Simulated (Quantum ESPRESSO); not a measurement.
## LiBr (Fm-3m): the LO frequency by hand

Wanted: the LO mode of LiBr (Fm-3m) from the TO mode and the field response.

Calculated with Quantum ESPRESSO 7.5; DFT LDA, scalar-relativistic, plane waves, PseudoDojo norm-conserving pseudopotentials.

## (1) Set-up

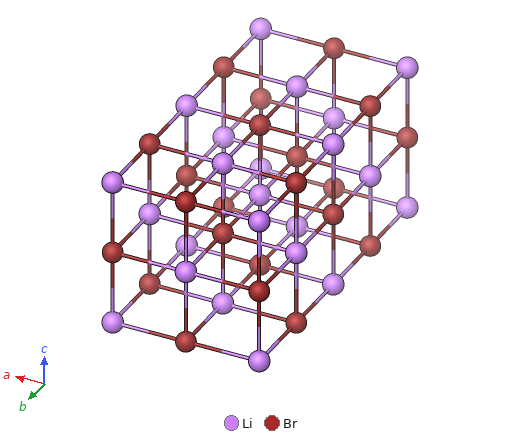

Start, viewed from a free direction; lithium purple, bromine red. 1×2×1 cells are drawn. This picture shows the conventional cell, with its axes. Some periodic images of atoms are drawn too.

This is the cell after its relaxation at this level of theory, not the database cell from which that began.

## (2) What the response run gave

A linear-response run on the relaxed cell, with the response to an electric field; only its zone-centre results are used. Cutoff 74 Ry, k mesh 6×6×6.

Output:

```text
[banners, grids, parts of the stress and lines that vanish by symmetry left out]
Program PHONON v.7.5
     Reading xml data from directory:

[...]
Exchange-correlation= PW
                           (   1   4   0   0   0   0   0)
[...]
kinetic-energy cut-off    =      74.0000  Ry
     charge density cut-off    =     296.0000  Ry
     convergence threshold     =      1.0E-18
[...]
Exchange-correlation= PW
                           (   1   4   0   0   0   0   0)
[...]
q = (   0.0000000   0.0000000   0.0000000 )
     49 Sym.Ops. (with q -> -q+G )
     G cutoff =  377.4883  (  21595 G-vectors)     FFT grid: ( 40, 40, 40)
     number of k points=    16
[...]
Mode symmetry, O_h (m-3m)  point group:
[...]
Dielectric constant
[...]
End of electric fields calculation
          Dielectric constant in cartesian axis
          (       3.731972232      -0.000000000      -0.000000000 )
          (      -0.000000000       3.731972232      -0.000000000 )
          (      -0.000000000      -0.000000000       3.731972232 )
          Effective charges (d Force / dE) in cartesian axis without acoustic sum rule applied (asr)
           atom    1  Li    Mean Z*:        1.21438
      Ex  (        1.21438       -0.00000       -0.00000 )
      Ey  (       -0.00000        1.21438       -0.00000 )
      Ez  (       -0.00000       -0.00000        1.21438 )
           atom    2  Br    Mean Z*:       -1.23061
      Ex  (       -1.23061       -0.00000       -0.00000 )
      Ey  (        0.00000       -1.23061       -0.00000 )
      Ez  (       -0.00000       -0.00000       -1.23061 )
          Effective charges Sum: Mean:       -0.01623
[...]
Effective charges (d Force / dE) in cartesian axis with asr applied:
           atom    1  Li    Mean Z*:        1.22249
[...]
atom    2  Br    Mean Z*:       -1.22249
[...]
Representation #   1 modes #   1   2   3
[...]
End of self-consistent calculation
     Convergence has been achieved
     Representation #   2 modes #   4   5   6
[...]
End of self-consistent calculation
     Convergence has been achieved
[...]
Dielectric constant in cartesian axis
          (       3.731972232      -0.000000000      -0.000000000 )
          (      -0.000000000       3.731972232      -0.000000000 )
          (      -0.000000000      -0.000000000       3.731972232 )
          Effective charges (d Force / dE) in cartesian axis without acoustic sum rule applied (asr)
           atom    1  Li    Mean Z*:        1.21438
      Ex  (        1.21438       -0.00000       -0.00000 )
      Ey  (       -0.00000        1.21438       -0.00000 )
      Ez  (       -0.00000       -0.00000        1.21438 )
           atom    2  Br    Mean Z*:       -1.23061
      Ex  (       -1.23061       -0.00000       -0.00000 )
      Ey  (        0.00000       -1.23061       -0.00000 )
      Ez  (       -0.00000       -0.00000       -1.23061 )
          Effective charges Sum: Mean:       -0.01623
[...]
Effective charges (d Force / dE) in cartesian axis with asr applied:
           atom    1  Li    Mean Z*:        1.22249
[...]
atom    2  Br    Mean Z*:       -1.22249
[...]
q = (    0.000000000   0.000000000   0.000000000 )
[...]
freq (    1) =       0.016745 [THz] =       0.558537 [cm-1]
     freq (    2) =       0.016745 [THz] =       0.558537 [cm-1]
     freq (    3) =       0.016745 [THz] =       0.558537 [cm-1]
     freq (    4) =       5.874455 [THz] =     195.950742 [cm-1]
     freq (    5) =       5.874455 [THz] =     195.950742 [cm-1]
     freq (    6) =       5.874455 [THz] =     195.950742 [cm-1]
[...]
Mode symmetry, O_h (m-3m)  point group:
     freq (   1-   3) =          0.6  [cm-1]   --> T_1u G_15  G_4- I
     freq (   4-   6) =        196.0  [cm-1]   --> T_1u G_15  G_4- I

   JOB DONE.
```

| quantity | value |
| --- | --- |
| cell volume Ω (Å³) | 37.432 |
| mass of Li (u) | 6.940 |
| mass of Br (u) | 79.904 |
| Born charge of Li, raw (e) | 1.214 |
| Born charge of Br, raw (e) | -1.231 |
| ε∞ | 3.732 |
| ω(TO) after the sum rule (cm⁻¹) | 195.9 |

## (3) The calculation

The charges must sum to zero over the cell; taking off their mean, -0.008 e, leaves Z* = 1.222 e on Li. In the polar mode Li moves against Br, so the reduced mass is μ = 6.94 × 79.90 / 86.84 = 6.385 u.

A longitudinal wave builds up a field that adds to the restoring force: ω(LO)² = ω(TO)² + 4π Z*² / (μ Ω ε∞), in Hartree atomic units. With μ = 11640 electron masses and Ω = 252.61 bohr³ the second term is 1.7115e-06 Ha², or 82441 cm⁻² (1 Ha = 219474.6 cm⁻¹).

So ω(LO) = √(38392 + 82441) = 347.6 cm⁻¹, and by the Lyddane-Sachs-Teller relation ε₀ = ε∞ (ω(LO)/ω(TO))² = 11.75.

## (4) Check against the program

The analysis program adds the same non-analytic term to the full matrix, here for q along (1 0 0).

Output:

```text
[banner, memory and clock lines left out]
Program DYNMAT v.7.5

     Reading Dynamical Matrix from file g.dyn
     ...Force constants read
     ...epsilon and Z* read

     Polarizability (A^3 units)
     multiply by 0.523380 for Clausius-Mossotti correction
         8.137897   -0.000000   -0.000000
        -0.000000    8.137897   -0.000000
        -0.000000   -0.000000    8.137897

     IR activities are in (D/A)^2/amu units

# mode   [cm-1]    [THz]      IR
    1     -0.00   -0.0000    0.0000
    2      0.00    0.0000    0.0000
    3      0.00    0.0000    0.0000
    4    195.94    5.8741    5.3997
    5    195.94    5.8741    5.3997
    6    347.61   10.4211    5.3997
```

ε₀ comes from the program's run without a direction of q.

| quantity | by hand | program |
| --- | --- | --- |
| ω(LO) (cm⁻¹) | 347.6 | 347.6 |
| ε₀ | 11.75 | 11.75 |

## (5) Results

- TO mode: 195.9 cm⁻¹
- LO mode: 347.6 cm⁻¹
- static dielectric constant: 11.75

The LO mode of LiBr (Fm-3m) lies at 348 cm⁻¹, 152 cm⁻¹ above the TO mode; the formula meets the program within 0.1 cm⁻¹, as it must for a cubic crystal with one polar mode. ω(LO)² − ω(TO)² goes with Z*²/ε∞: an error of 5 % in ε∞ would move the LO mode by 5.7 cm⁻¹, and semilocal functionals tend to overestimate ε∞. The raw charges miss their sum by 0.016 e, a sign that the k mesh is short for the field response, so ε∞ may be some per cent too high. These are harmonic values at zero temperature, at the volume of this functional, for the structure held cubic; stability elsewhere in the zone is no part of this calculation.

Measured cost of this study's runs, whether or not they are used above (LDA, LiBr, 2 atoms, k-mesh 6×6×6, cutoff 74 Ry), on shared hosts:

| program | run | hardware | runs | wall time |
| --- | --- | --- | --- | --- |
| Quantum ESPRESSO's pw.x | SCF | 4 MPI ranks of Intel Xeon Platinum 8559C (Emerald Rapids) | 1 | 2.3 s |
| Quantum ESPRESSO's ph.x | phonons by linear response | 4 MPI ranks of Intel Xeon Platinum 8559C (Emerald Rapids) | 1 | 17 s |
| Quantum ESPRESSO's dynmat.x | zone-centre modes, IR and Raman | 1 thread of Intel Xeon Platinum 8559C (Emerald Rapids) | 2 | 0.59 to 0.61 s each |

Each time is that of one step. Some steps read the files of earlier runs, which need not all be listed here.

[Host names and launcher messages were left out of these logs when they were recorded.]

[Logs are printed without paths, hosts, clocks, repeated set-up lines and the standing remarks that a program may print on its own settings, such as how far it seeks lower states.]

[Hosts, paths, dates, database ids (printed as entryN), source tags and the programs' standing remarks are cut or masked in the printed files.]
